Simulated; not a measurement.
# How phonons limit the conductivity of Pb

Lead (Pb, space group Fm3̄m, No. 225), a = 5.031 Å. Computed with PBE: phonons by linear response on 6 × 6 × 6 wavevectors and couplings interpolated to a 36 × 36 × 36 mesh, at the computed lattice constants.

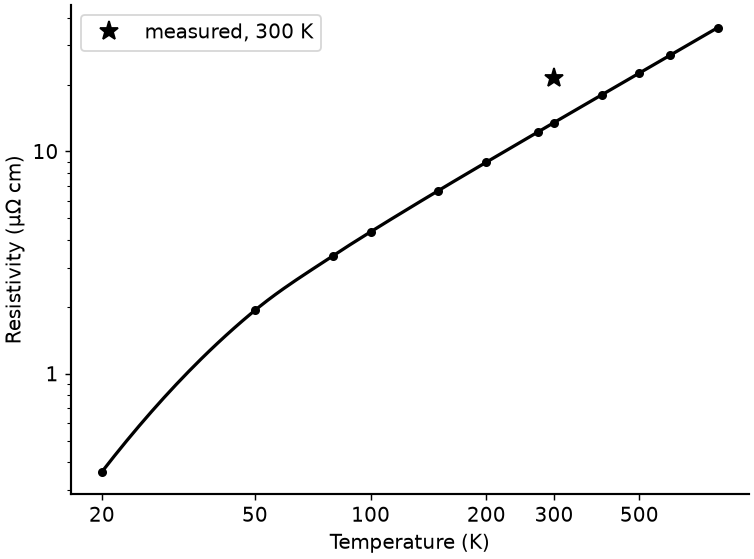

At 300 K scattering by phonons gives 13.5 μΩ cm. The measured resistivity of Pb is 21.3 μΩ cm, so the calculation is 37 % too low. Above room temperature the resistivity rises as T to the power 1.00, in proportion to T, as the number of phonons does. Impurities, defects and surfaces, which add to the resistivity of a real sample, are left out.

Spin–orbit coupling is left out; with Pb in the crystal it can change these values noticeably.

Measured cost: 2.4 min on 1 × NVIDIA GB200 (shared by up to 2 runs) with 16 threads of Arm Neoverse V2, shared host (DFPT phonons and electron-phonon coupling, PBE, Pb, 1 atom, k-mesh 18×18×18, cutoff 420 eV, q-mesh 6×6×6, dense mesh 36×36×36).
